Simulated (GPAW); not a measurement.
**A GW run on WO3 (P6/mmm) in GPAW, with inputs changed**

Aim: change inputs of a GW run on WO3 (P6/mmm) and see what moves.

Main program and level: GPAW 26.7.0; LDA and many-body steps on it, plane waves.

## 1. Starting point

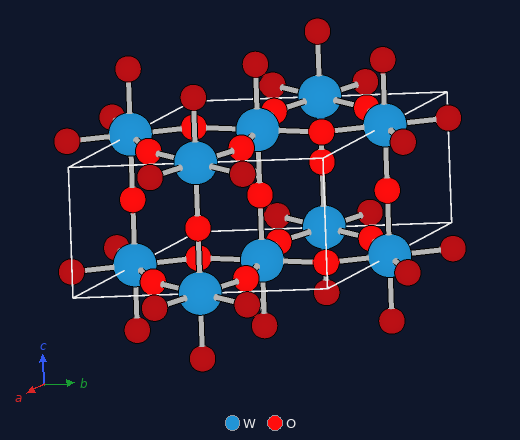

The starting structure, seen slightly off an axis (tungsten blue, oxygen red). Some periodic images of atoms are drawn too.

Structure file:

```cif
data_structure
_symmetry_space_group_name_H-M 'P6/mmm'
_symmetry_Int_Tables_number 191
_cell_length_a 7.2980
_cell_length_b 7.2980
_cell_length_c 3.8990
_cell_angle_alpha 90.000
_cell_angle_beta 90.000
_cell_angle_gamma 120.000
_cell_volume 179.84
loop_
_atom_site_label
_atom_site_type_symbol
_atom_site_symmetry_multiplicity
_atom_site_Wyckoff_symbol
_atom_site_fract_x
_atom_site_fract_y
_atom_site_fract_z
_atom_site_occupancy
W1 W 3 f 0.50000 0.00000 0.00000 1
O1 O 3 g 0.50000 0.00000 0.50000 1
O2 O 6 l 0.21200 0.42400 0.00000 1
```

The cell and positions come from the Crystallography Open Database and are kept as given unless a step says otherwise. Spin-orbit coupling is left out unless a step names it.

## 2. Base

This step: GPAW 26.7.0; G0W0 on LDA, plane waves, PAW.

Now the one-shot GW correction: screening in the RPA, then the self-energy of the levels asked for.

run.py

```python
import json
import numpy as np
from gpaw.mpi import world
from gpaw.response.g0w0 import G0W0

gw = G0W0('full.gpw',
    filename='gw',
    kpts=[0, 2],
    bands=(46, 50),
    ecut=60,
    nbands=189,
    integrate_gamma='WS',
    ppa=True)
gw.calculate()
res = {mode: {k: v for k, v in r.items() if k != 'sigma_eskwn'}
       for mode, r in gw.all_results.items()}

if world.rank == 0:
    with open('result.json', 'w') as f:
        json.dump(res, f, default=lambda x: x.tolist())
```

The run is started by

```console
$ mpirun -n 8 gpaw python run.py
```

Numbers of over 12 decimals in the logs are rounded to 6 here.

What it wrote:

```text
Using integrator: PointIntegrator
FrequencyGridDescriptor(from 0.000+0.000j to 0.000+27.211j eV, 2 points)
Nonperiodic BCs:  [False False False]
Using integrator: PointIntegrator
FrequencyGridDescriptor(from 0.000+0.000j to 0.000+27.211j eV, 2 points)
Nonperiodic BCs:  [False False False]
  ___  _ _ _
 |   || | | |
 | | || | | |
 |__ ||_____|
 |___|

BZ k-points: Symmetries present (total): 24

  [... matrices ...]
36 k-points: 3 x 3 x 4 Monkhorst-Pack grid + [0.000000,0.000000,1/8]
9 k-points in the irreducible part of the Brillouin zone
       k-points in crystal coordinates                weights
   0:     0.00000000    0.00000000    0.00000000          1/36
   1:     0.00000000    0.00000000    0.25000000          2/36
   2:     0.00000000    0.00000000    0.50000000          1/36
   3:     0.33333333    0.00000000    0.00000000          6/36
   4:     0.33333333    0.00000000    0.25000000         12/36
   5:     0.33333333    0.00000000    0.50000000          6/36
   6:     0.33333333    0.33333333    0.00000000          2/36
   7:     0.33333333    0.33333333    0.25000000          4/36
   8:     0.33333333    0.33333333    0.50000000          2/36

Distributing spins, k-points and bands (1 x 2 x 4) over 8 processes
Number of blocks: 1

Quasi particle states:
k-points (IBZ indices): [0, 2]
Band range: (46, 50)
  [... matrices ...]
Computational parameters:
Plane wave cut-off: 60 eV
Number of bands: 189
Coulomb cutoff: None
Broadening: 0.1 eV

fxc modes: GW
Kernel: RPA
Using Godby-Needs plasmon-pole approximation:
  Fitting energy: i*E0, E0 = 1.000 Hartree
Summing all q:

Calculating screened Coulomb potential
No Coulomb truncation
FrequencyGridDescriptor(from 0.000+0.000j to 0.000+27.211j eV, 2 points)
Removing empty qpoint cache files...

Calculating chi0 body with:
    Ground state adapter containing:
    Number of spins: 1
    Number of kpoints: 36
    Number of irreducible kpoints: 9
    Number of completely occupied states: 48
    Number of partially occupied states: 48
    Occupied states memory: 31.0078125 M / cpu

    Linear response parametrization:
    q_c: [0.0, 0.0, 0.0]
    Number of frequency points: 2
    Planewave cutoff: 60.0
    Number of bands: 189
    Number of planewaves: 203
    Broadening (eta): 1e-06
    comm.size: 8
    kncomm.size: 8
    blockcomm.size: 1

    Memory estimate of potentially large arrays:
        chi0_wGG: 1.257599 M / cpu
Integrating chi0 body.

Symmetries of q_c:
    Direct symmetries (Uq -> q): 24
    Indirect symmetries (TUq -> q): 0
In total 24 allowed symmetries.

  [... matrices ...]
9 groups of equivalent kpoints. 75.0% reduction.

Integral kind: response function
Integrating chi0 head and wings.

Symmetries of q_c:
    Direct symmetries (Uq -> q): 24
    Indirect symmetries (TUq -> q): 0
In total 24 allowed symmetries.

  [... matrices ...]
9 groups of equivalent kpoints. 75.0% reduction.

Integral kind: response function wings

Calculating chi0 body with:
    Ground state adapter containing:
    Number of spins: 1
    Number of kpoints: 36
    Number of irreducible kpoints: 9
    Number of completely occupied states: 48
    Number of partially occupied states: 48
    Occupied states memory: 31.0078125 M / cpu

    Linear response parametrization:
[... the further q-points ...]

Results:
f:      Occupation numbers
eps:     KS-eigenvalues [eV]
vxc:     KS vxc [eV]
exx:     Exact exchange [eV]
sigma:   Self-energies [eV]
dsigma:  Self-energy derivatives
Z:       Renormalization factors
qp:      QP-energies [eV]

k-point 0 (0): (0.000, 0.000, 0.000)                GW
band       f     eps     vxc     exx   sigma  dsigma       Z      qp
                                                                   GW
  46   1.000   1.002 -20.920 -25.514   5.044  -0.343   0.744   1.337
  47   1.000   1.002 -20.920 -25.514   5.044  -0.343   0.744   1.337
  48   0.000   2.396 -20.489 -15.586  -3.112  -0.236   0.809   3.845
  49   0.000   2.517 -20.694 -15.682  -3.186  -0.237   0.809   3.993

k-point 1 (2): (0.000, 0.000, 0.500)                GW
band       f     eps     vxc     exx   sigma  dsigma       Z      qp
                                                                   GW
  46   1.000   1.911 -21.493 -26.176   5.234  -0.344   0.744   2.321
  47   1.000   1.911 -21.493 -26.176   5.234  -0.344   0.744   2.321
  48   0.000   4.310 -22.550 -17.507  -2.988  -0.266   0.790   5.933
  49   0.000   4.310 -22.550 -17.507  -2.988  -0.266   0.790   5.933
```

The job ended after 2.1 min (8 MPI ranks of Arm Neoverse V2, shared host; peak memory 5.1 GiB; 17 min of CPU time).

Numbers from this step:

| Item | Value |
| --- | --- |
| G0W0 gap on the points computed | 1.523 eV |
| least direct G0W0 gap on the computed points | 2.508 eV |
| Z at the valence top | 0.7442 |
| Z at the conduction bottom | 0.8091 |
| starting gap on the mesh | 0.4842 eV |
| k of the valence top | 0, 0, 0.5 |
| k of the conduction bottom | 0, 0, 0 |

The gap on the mesh goes from 0.48 eV to 1.52 eV, a correction of +1.04 eV.

## 3. Treatment of q = 0

Changes to run.py since step 2:

```diff
@@ -9,5 +9,5 @@
     bands=(46, 50),
-    ecut=60,
-    nbands=189,
-    integrate_gamma='WS',
+    ecut=80,
+    nbands=292,
+    integrate_gamma='reciprocal',
     ppa=True)
```

The run is started by

```console
$ mpirun -n 8 gpaw python run.py
```

What it wrote:

```text
Using integrator: PointIntegrator
FrequencyGridDescriptor(from 0.000+0.000j to 0.000+27.211j eV, 2 points)
Nonperiodic BCs:  [False False False]
Using integrator: PointIntegrator
FrequencyGridDescriptor(from 0.000+0.000j to 0.000+27.211j eV, 2 points)
Nonperiodic BCs:  [False False False]
  ___  _ _ _
 |   || | | |
 | | || | | |
 |__ ||_____|
 |___|

BZ k-points: Symmetries present (total): 24

  [... matrices ...]
36 k-points: 3 x 3 x 4 Monkhorst-Pack grid + [0.000000,0.000000,1/8]
9 k-points in the irreducible part of the Brillouin zone
       k-points in crystal coordinates                weights
   0:     0.00000000    0.00000000    0.00000000          1/36
   1:     0.00000000    0.00000000    0.25000000          2/36
   2:     0.00000000    0.00000000    0.50000000          1/36
[...]
7:     0.33333333    0.33333333    0.25000000          4/36
   8:     0.33333333    0.33333333    0.50000000          2/36

Distributing spins, k-points and bands (1 x 2 x 4) over 8 processes
Number of blocks: 1

Quasi particle states:
k-points (IBZ indices): [0, 2]
Band range: (46, 50)
  [... matrices ...]
Computational parameters:
Plane wave cut-off: 80 eV
Number of bands: 292
Coulomb cutoff: None
Broadening: 0.1 eV

fxc modes: GW
Kernel: RPA
Using Godby-Needs plasmon-pole approximation:
  Fitting energy: i*E0, E0 = 1.000 Hartree
Summing all q:

Calculating screened Coulomb potential
No Coulomb truncation
FrequencyGridDescriptor(from 0.000+0.000j to 0.000+27.211j eV, 2 points)
Removing empty qpoint cache files...

Calculating chi0 body with:
    Ground state adapter containing:
    Number of spins: 1
    Number of kpoints: 36
    Number of irreducible kpoints: 9
    Number of completely occupied states: 48
    Number of partially occupied states: 48
[...]
Number of frequency points: 2
    Planewave cutoff: 80.0
    Number of bands: 292
    Number of planewaves: 281
    Broadening (eta): 1e-06
    comm.size: 8
    kncomm.size: 8
    blockcomm.size: 1

    Memory estimate of potentially large arrays:
        chi0_wGG: 2.409698 M / cpu
Integrating chi0 body.

Symmetries of q_c:
    Direct symmetries (Uq -> q): 24
    Indirect symmetries (TUq -> q): 0
In total 24 allowed symmetries.

  [... matrices ...]
9 groups of equivalent kpoints. 75.0% reduction.

Integral kind: response function
Integrating chi0 head and wings.

Symmetries of q_c:
    Direct symmetries (Uq -> q): 24
    Indirect symmetries (TUq -> q): 0
In total 24 allowed symmetries.

  [... matrices ...]
9 groups of equivalent kpoints. 75.0% reduction.

Integral kind: response function wings

Calculating chi0 body with:
    Ground state adapter containing:
    Number of spins: 1
    Number of kpoints: 36
    Number of irreducible kpoints: 9
    Number of completely occupied states: 48
    Number of partially occupied states: 48
    Occupied states memory: 31.0078125 M / cpu

    Linear response parametrization:
[... the further q-points ...]

Results:
f:      Occupation numbers
eps:     KS-eigenvalues [eV]
vxc:     KS vxc [eV]
exx:     Exact exchange [eV]
sigma:   Self-energies [eV]
dsigma:  Self-energy derivatives
Z:       Renormalization factors
qp:      QP-energies [eV]

k-point 0 (0): (0.000, 0.000, 0.000)                GW
band       f     eps     vxc     exx   sigma  dsigma       Z      qp
                                                                   GW
  46   1.000   1.002 -20.920 -25.514   4.894  -0.344   0.744   1.225
  47   1.000   1.002 -20.920 -25.514   4.893  -0.344   0.744   1.225
  48   0.000   2.396 -20.489 -15.586  -3.286  -0.238   0.808   3.702
[...]
k-point 1 (2): (0.000, 0.000, 0.500)                GW
band       f     eps     vxc     exx   sigma  dsigma       Z      qp
                                                                   GW
[...]
48   0.000   4.310 -22.550 -17.507  -3.118  -0.268   0.789   5.827
  49   0.000   4.310 -22.550 -17.507  -3.118  -0.268   0.789   5.827
```

Wall time 3.7 min (8 MPI ranks); peak memory 6.2 GiB; 29 min of CPU time.

This step gave:

| Item | Value |
| --- | --- |
| G0W0 gap on the points computed | 1.501 eV |
| least direct G0W0 gap on the computed points | 2.476 eV |
| Z at the valence top | 0.7432 |
| Z at the conduction bottom | 0.8078 |
| starting gap on the mesh | 0.4842 eV |
| k of the valence top | 0, 0, 0.5 |
| k of the conduction bottom | 0, 0, 0 |

Against G0W0 in GPAW (3×3×4 mesh, 189 bands, screening to 60 eV, Godby-Needs plasmon pole), the gap moves by −0.023 eV.

## 4. Correction for sheets without truncation

Changes to run.py since step 3:

```diff
@@ -11,4 +11,5 @@
     nbands=292,
-    integrate_gamma='reciprocal',
-    ppa=True)
+    integrate_gamma='sphere',
+    ppa=True,
+    q0_correction=True)
 gw.calculate()
```

The run is started by

```console
$ mpirun -n 8 gpaw python run.py
```

What it wrote:

```text
Using integrator: PointIntegrator
FrequencyGridDescriptor(from 0.000+0.000j to 0.000+27.211j eV, 2 points)
Nonperiodic BCs:  [False False False]
Using integrator: PointIntegrator
FrequencyGridDescriptor(from 0.000+0.000j to 0.000+27.211j eV, 2 points)
Nonperiodic BCs:  [False False False]

--- the script ended with ---
AssertionError
```

Elapsed: 12 s, on 8 MPI ranks; peak memory 1.5 GiB.

The run stopped with an error after 12 s.

The fault put into this input: correction for sheets without truncation.

## 5. Side by side

Times are wall times on 8 MPI ranks of Arm Neoverse V2, shared host, good to a factor of about two.

```csv
run,mesh,bands,screening cutoff (eV),DFT gap (eV),gap on the mesh (eV),direct (eV),time
base,3×3×4,189,60,0.484,1.523,2.508,2.1 min
treatment of q = 0,3×3×4,292,80,0.484,1.501,2.476,3.7 min
```

## 6. Outcome

| Item | Value |
| --- | --- |
| base | 1.523 eV |
| treatment of q = 0 | 1.501 eV |
| known limits | not at the basis limit; no spin-orbit coupling; coarse k mesh |

In words: Treatment of q = 0: −0.023 eV against base (keys changed: ecut_chi, nbands and integrate_gamma; the shift is their joint effect). Bands and cutoff are finite, so the gap is not at the basis limit. The miss can reach some tenths of an eV and take either sign; the mesh is an error of its own. These stock PAW sets were not made for GW; the filled d or f shell of W lies in the frozen core, which bears on start and correction. In the G0W0 runs levels were corrected at 2 k points alone, so a gap called «on the mesh» is the least over those, and an edge elsewhere would be missed. The 3×3×4 mesh is coarse for this cell, which bears on the long-range parts of exchange and screening. The many-body steps are scalar-relativistic: spin-orbit coupling is not in them.

[Paths, hosts, dates, memory and timing lines, banners, echoed tables and standing remarks are left out of the program output.]

[Logs are printed without paths, hosts, clocks, repeated set-up lines and the standing remarks that a program may print on its own settings, such as how far it seeks lower states.]

[Runs of the session that timed out or met a known fault of the program may be left out.]

[Hosts, paths, dates, database ids (printed as entryN), source tags and the programs' standing remarks are cut or masked in the printed files.]
